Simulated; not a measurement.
Run report: AlN2H4Br, molecular dynamics (part 1 of 2)

The run: molecular dynamics of AlN2H4Br, SMILES [NH2][Al]([NH2])[Br]. Method and program: RKS revPBE/def2-SVP.

The geometry comes from this level: PBE0-D4/def2-TZVP.

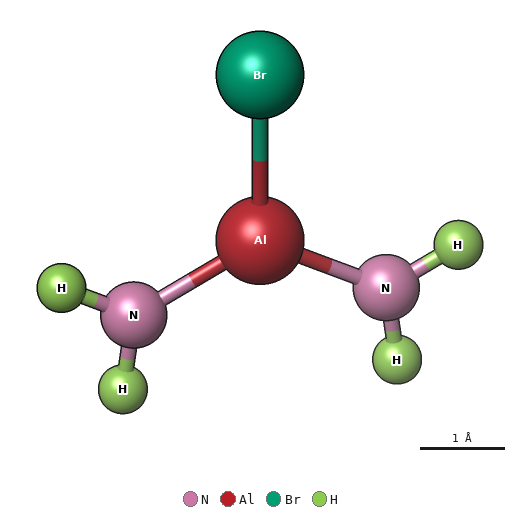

*The starting structure (ball-and-stick view, seen at a tilt). Sticks mark near contacts.*

Bond lengths as drawn: Al–Br 2.26 Å, Al–N 1.76 Å and H–N 1.01 Å.

The input:
```yaml
crystal:
  periodic: [false, false, false]
  atoms:
    - {symbol: N, position_ang: [-0.268883, 1.555179, -0.103512]}
    - {symbol: Al, position_ang: [-0.163200, -0.171986, -0.412220]}
    - {symbol: N, position_ang: [0.559609, -1.317484, 0.708024]}
    - {symbol: Br, position_ang: [-1.003331, -0.962693, -2.353470]}
    - {symbol: H, position_ang: [-0.682955, 2.210385, -0.745150]}
    - {symbol: H, position_ang: [0.065777, 2.027745, 0.719229]}
    - {symbol: H, position_ang: [0.966115, -1.091823, 1.600239]}
    - {symbol: H, position_ang: [0.619066, -2.306222, 0.531060]}
basis:
  gaussian: {orbitals: def2-SVP}
hamiltonian: {xc: {name: revPBE}}
md: {timestep: 2 fs, n_steps: 20, ensemble: nve, temperature: 700, initial_velocities: maxwell_boltzmann, seed: 485}
```

Run on 4 threads of AMD EPYC, 15 GiB of memory available, shared host.

Launched with:
```bash
dft run in.yaml --threads 4 --pin off --events-out ev --progress --plain --max-ram 10444MiB
```

Output:
```
Functional definition: revPBE
  name "revPBE"
  cite "Zhang & Yang, Phys. Rev. Lett. 80, 890 (1998) doi:10.1103/PhysRevLett.80.890"
  cite "Perdew, Burke & Ernzerhof, Phys. Rev. Lett. 77, 3865 (1996) doi:10.1103/PhysRevLett.77.3865"
  parameter kappa = 1.245
  parameter beta = 0.06672455060314922
  exchange = pbe_x(kappa = kappa, mu = beta*pi^2/3)
  correlation = pbe_c(beta = beta)
1114 factors; their error is unknown
mean field evaluation 1: about -79654.8578 eV, gradient 8.9e1 eV
mean field evaluation 2: about -79575.1100 eV, gradient 1.6e2 eV
mean field evaluation 4: about -79670.4601 eV, gradient 1.6e1 eV
mean field evaluation 8: about -79671.0245 eV, gradient 2.0e-2 eV
mean field evaluation 16: about -79670.9315 eV, gradient 4.2e-5 eV
mean field -79670.93154706 eV, -2927.8527314576 hartree, gradient 4.2e-5 eV, S^2 0.000000; 0 other end points of the search recorded, 0 dependent functions left out
the calculation of the forces begins
reference -79670.93159321 eV, -2927.8527331535 hartree; 33, 33 occupied and 65, 65 virtual orbitals, 1114 factors
md step     0: t =     0.00 fs  T =   700.0 K  F+E_penalty+E_count = -79670.93154706 eV  E_kin = 0.542892 eV  conserved = -79670.38865507 eV  (27 SCF iters)
these checks for a lower state are left out or cut short: starts, cluster_reference, orbital_swaps, neighbouring_geometries, increment
1114 factors; their error is unknown
mean field -79670.81767805 eV, -2927.8485468484 hartree, gradient 7.0e-6 eV, S^2 0.000000; 0 other end points of the search recorded, 0 dependent functions left out
[... from here on the field's lines of each further geometry are left out, up to the last ...]
md step     1: t =     2.00 fs  T =   595.9 K  F+E_penalty+E_count = -79670.81767805 eV  E_kin = 0.462147 eV  conserved = -79670.35553128 eV  (28 SCF iters)
md step     2: t =     4.00 fs  T =   515.6 K  F+E_penalty+E_count = -79670.76067415 eV  E_kin = 0.399856 eV  conserved = -79670.36081828 eV  (28 SCF iters)
md step     3: t =     6.00 fs  T =   435.8 K  F+E_penalty+E_count = -79670.70921747 eV  E_kin = 0.337953 eV  conserved = -79670.37126469 eV  (30 SCF iters)
md step     4: t =     8.00 fs  T =   396.6 K  F+E_penalty+E_count = -79670.67308647 eV  E_kin = 0.307584 eV  conserved = -79670.36550256 eV  (28 SCF iters)
md step     5: t =    10.00 fs  T =   401.9 K  F+E_penalty+E_count = -79670.67053989 eV  E_kin = 0.311668 eV  conserved = -79670.35887155 eV  (30 SCF iters)
md step     6: t =    12.00 fs  T =   370.9 K  F+E_penalty+E_count = -79670.64011023 eV  E_kin = 0.287648 eV  conserved = -79670.35246191 eV  (30 SCF iters)
md step     7: t =    14.00 fs  T =   434.1 K  F+E_penalty+E_count = -79670.71407926 eV  E_kin = 0.336633 eV  conserved = -79670.37744666 eV  (30 SCF iters)
md step     8: t =    16.00 fs  T =   412.3 K  F+E_penalty+E_count = -79670.65727859 eV  E_kin = 0.319733 eV  conserved = -79670.33754513 eV  (29 SCF iters)
md step     9: t =    18.00 fs  T =   450.5 K  F+E_penalty+E_count = -79670.71654971 eV  E_kin = 0.349353 eV  conserved = -79670.36719646 eV  (30 SCF iters)
md step    10: t =    20.00 fs  T =   364.8 K  F+E_penalty+E_count = -79670.63470611 eV  E_kin = 0.282915 eV  conserved = -79670.35179117 eV  (31 SCF iters)
md step    11: t =    22.00 fs  T =   343.8 K  F+E_penalty+E_count = -79670.62769372 eV  E_kin = 0.266675 eV  conserved = -79670.36101890 eV  (30 SCF iters)
md step    12: t =    24.00 fs  T =   259.5 K  F+E_penalty+E_count = -79670.55076984 eV  E_kin = 0.201239 eV  conserved = -79670.34953107 eV  (30 SCF iters)
md step    13: t =    26.00 fs  T =   223.1 K  F+E_penalty+E_count = -79670.54616350 eV  E_kin = 0.173026 eV  conserved = -79670.37313749 eV  (29 SCF iters)
md step    14: t =    28.00 fs  T =   176.9 K  F+E_penalty+E_count = -79670.49611625 eV  E_kin = 0.137213 eV  conserved = -79670.35890307 eV  (30 SCF iters)
md step    15: t =    30.00 fs  T =   154.1 K  F+E_penalty+E_count = -79670.47749286 eV  E_kin = 0.119509 eV  conserved = -79670.35798337 eV  (30 SCF iters)
md step    16: t =    32.00 fs  T =   160.7 K  F+E_penalty+E_count = -79670.49225396 eV  E_kin = 0.124627 eV  conserved = -79670.36762706 eV  (30 SCF iters)
md step    17: t =    34.00 fs  T =   176.9 K  F+E_penalty+E_count = -79670.49530508 eV  E_kin = 0.137217 eV  conserved = -79670.35808773 eV  (29 SCF iters)
md step    18: t =    36.00 fs  T =   220.7 K  F+E_penalty+E_count = -79670.52354239 eV  E_kin = 0.171135 eV  conserved = -79670.35240724 eV  (29 SCF iters)
md step    19: t =    38.00 fs  T =   256.0 K  F+E_penalty+E_count = -79670.55688230 eV  E_kin = 0.198560 eV  conserved = -79670.35832264 eV  (29 SCF iters)
the calculation of the forces begins
reference -79670.60483205 eV, -2927.8407249022 hartree; 33, 33 occupied and 65, 65 virtual orbitals, 1114 factors
1114 factors; their error is unknown
mean field evaluation 192: about -79670.6048 eV, gradient 7.5e-3 eV
mean field -79670.60478363 eV, -2927.8407231230 hartree, gradient 2.3e-5 eV, S^2 0.000000; 1 other end points of the search recorded, 0 dependent functions left out
the calculation of the forces begins
reference -79670.60483205 eV, -2927.8407249022 hartree; 33, 33 occupied and 65, 65 virtual orbitals, 1114 factors
md step    20: t =    40.00 fs  T =   319.0 K  F+E_penalty+E_count = -79670.60478363 eV  E_kin = 0.247438 eV  conserved = -79670.35734536 eV  (29 SCF iters)
```

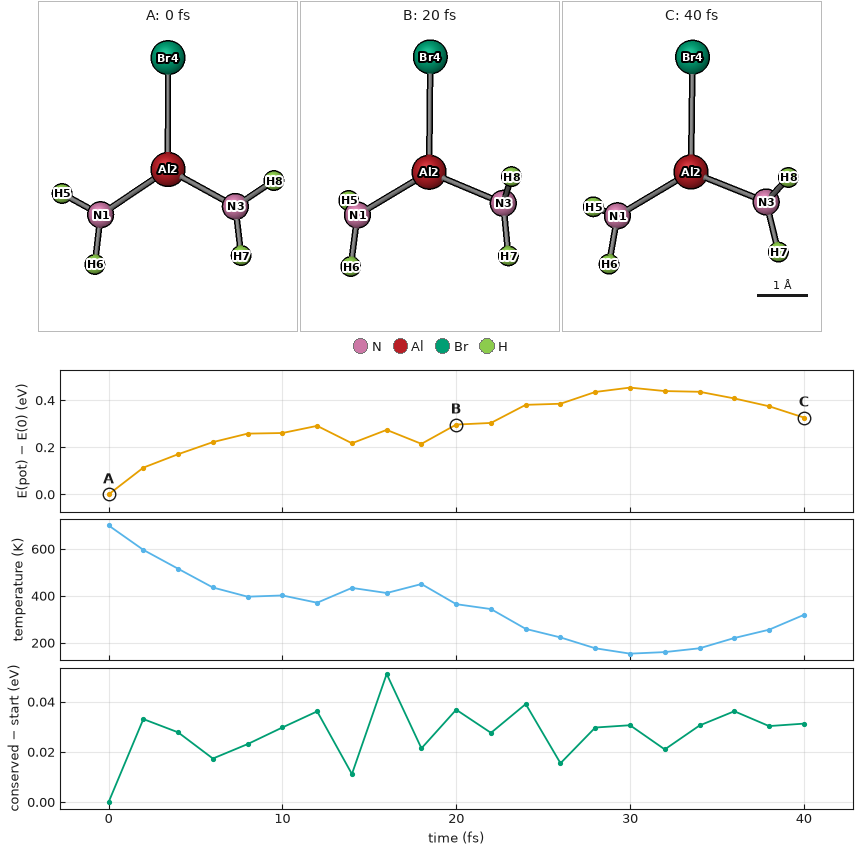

*Frames of the molecular dynamics (ball-and-stick, seen at a tilt) above the curves, on which the letters mark them.*

The trajectory kept here has 21 frames over 40 fs. The temperature starts at 700 K, ranges from 154 to 700 K and averages 241 K over the second half. The potential energy ends 0.327 eV above its first value. The conserved quantity stays within 0.051 eV. After an unweighted best fit of the last frame on the first, the root-mean-square displacement is 0.29 Å.

```
Total energy: -79670.60483205 eV, -2927.8407249022 hartree
Atom 0 at    -0.276374     1.722859    -0.155753 Å, force    -0.832062    -0.620706    -0.173174 eV/Å
Atom 1 at    -0.155865    -0.127887    -0.375258 Å, force     0.053796     0.037462     0.171503 eV/Å
Atom 2 at     0.532286    -1.489296     0.697089 Å, force     0.774348    -0.053445    -0.363122 eV/Å
Atom 3 at    -1.001549    -0.977026    -2.356185 Å, force     0.075837     0.166526     0.205476 eV/Å
Atom 4 at    -1.092036     2.365404    -0.392492 Å, force     1.173057    -1.153000     0.227165 eV/Å
Atom 5 at     0.279491     2.159033     0.583057 Å, force     0.011685     0.146965     0.115720 eV/Å
Atom 6 at     0.835707    -1.339324     1.679378 Å, force    -0.191508     0.033976    -0.501281 eV/Å
Atom 7 at     1.090980    -2.331830     0.339178 Å, force    -1.065153     1.442222     0.317714 eV/Å
Dipole moment:     0.273616     0.254651     0.599264 e Å
```

Trajectory as extended XYZ (Å, eV, eV/Å), 21 frames, from step=0 to step=20:
```
8
Properties=species:S:1:pos:R:3:forces:R:3 step=0 time_fs=0.0 energy=-79670.93155 temperature=700.0
N    -0.2689    1.5552   -0.1035    0.0201  -0.1483  -0.0053
Al   -0.1632   -0.1720   -0.4122   -0.1082  -0.1010  -0.2472
N     0.5596   -1.3175    0.7080   -0.0557   0.1140  -0.0794
Br   -1.0033   -0.9627   -2.3535   -0.1612  -0.1521  -0.3738
H    -0.6830    2.2104   -0.7451   -0.2828   0.4926  -0.4248
H     0.0658    2.0277    0.7192    0.2257   0.3778   0.5723
H     0.9661   -1.0918    1.6002    0.3009   0.1182   0.6456
H     0.6191   -2.3062    0.5311    0.0612  -0.7011  -0.0874
8
Properties=species:S:1:pos:R:3:forces:R:3 step=1 time_fs=2.0 energy=-79670.81768 temperature=595.9
N    -0.2626    1.5513   -0.1150    0.6726   0.6313   1.4393
Al   -0.1562   -0.1678   -0.3959   -0.5399   0.0218  -1.0927
N     0.5397   -1.3158    0.6923    1.4627  -0.5706   2.5835
Br   -1.0036   -0.9640   -2.3545   -0.0875  -0.0772  -0.1976
H    -0.7615    2.1850   -0.7067   -0.4556   0.6985  -0.5479
H     0.0785    2.0352    0.7403   -0.2716  -0.2555  -0.6503
H     0.9878   -1.0513    1.6395   -0.8242  -0.7568  -1.8345
H     0.6829   -2.3077    0.4556    0.0435   0.3085   0.3001
8
Properties=species:S:1:pos:R:3:forces:R:3 step=2 time_fs=4.0 energy=-79670.76067 temperature=515.6
N    -0.2544    1.5492   -0.1224   -0.3546   2.0762   0.4854
Al   -0.1500   -0.1636   -0.3812   -0.9183   0.0932  -1.8273
N     0.5239   -1.3158    0.6836    1.7422  -1.6612   2.3590
Br   -1.0038   -0.9653   -2.3556   -0.0220  -0.0090  -0.0423
H    -0.8576    2.1864   -0.6891    0.5897  -0.4926   0.5332
H     0.0808    2.0328    0.7364   -0.2887  -0.2084  -0.6781
H     0.9779   -1.0397    1.6086   -0.6160  -0.7712  -1.3989
H     0.7484   -2.2973    0.3916   -0.1322   0.9731   0.5691
8
Properties=species:S:1:pos:R:3:forces:R:3 step=3 time_fs=6.0 energy=-79670.70922 temperature=435.8
N    -0.2472    1.5528   -0.1286   -1.1825   1.8484  -0.7106
Al   -0.1451   -0.1593   -0.3691   -1.1711   0.1144  -2.2952
N     0.5128   -1.3203    0.6815    0.3074  -2.1221  -0.3439
Br   -1.0041   -0.9666   -2.3568    0.0347   0.0524   0.0905
H    -0.9310    2.1689   -0.6512    0.9771  -0.7697   0.6808
H     0.0721    2.0224    0.7066    0.1575   0.4292   0.4340
H     0.9445   -1.0577    1.5240    0.9568   0.1602   1.7959
H     0.8088   -2.2496    0.3493   -0.0800   0.2873   0.3485
8
Properties=species:S:1:pos:R:3:forces:R:3 step=4 time_fs=8.0 energy=-79670.67309 temperature=396.6
N    -0.2432    1.5615   -0.1367   -0.4034   0.8195  -0.2222
Al   -0.1419   -0.1548   -0.3603   -1.2665   0.1755  -2.4695
N     0.5026   -1.3306    0.6784   -0.1415  -1.1068  -0.0196
Br   -1.0044   -0.9679   -2.3579    0.0780   0.1030   0.1949
H    -0.9670    2.1219   -0.5872    0.0049   0.1159  -0.1344
H     0.0694    2.0285    0.6933    0.3265   0.5593   0.7604
H     0.9477   -1.0696    1.5083    1.0807   0.3183   2.0749
H     0.8661   -2.1910    0.3205    0.3214  -0.9847  -0.1845
8
Properties=species:S:1:pos:R:3:forces:R:3 step=5 time_fs=10.0 energy=-79670.67054 temperature=401.9
N    -0.2404    1.5724   -0.1454    0.9874   0.6703   1.3989
Al   -0.1405   -0.1501   -0.3550   -1.2109   0.2153  -2.4193
N     0.4920   -1.3440    0.6753    1.8174  -0.7797   2.8918
Br   -1.0046   -0.9692   -2.3589    0.1052   0.1408   0.2689
H    -1.0029    2.0794   -0.5283   -1.0466   0.8665  -0.7023
H     0.0792    2.0560    0.7092   -0.0590  -0.1128  -0.3354
H     0.9923   -1.0692    1.5720   -0.6753  -0.5745  -1.1380
H     0.9358   -2.1701    0.2845    0.0817  -0.4259   0.0354
```

Timing: the run behind this (8 atoms in its input) took 8.5 s (wall time) on 4 threads of AMD EPYC 9R45. The machine was shared, and the program was a development build.
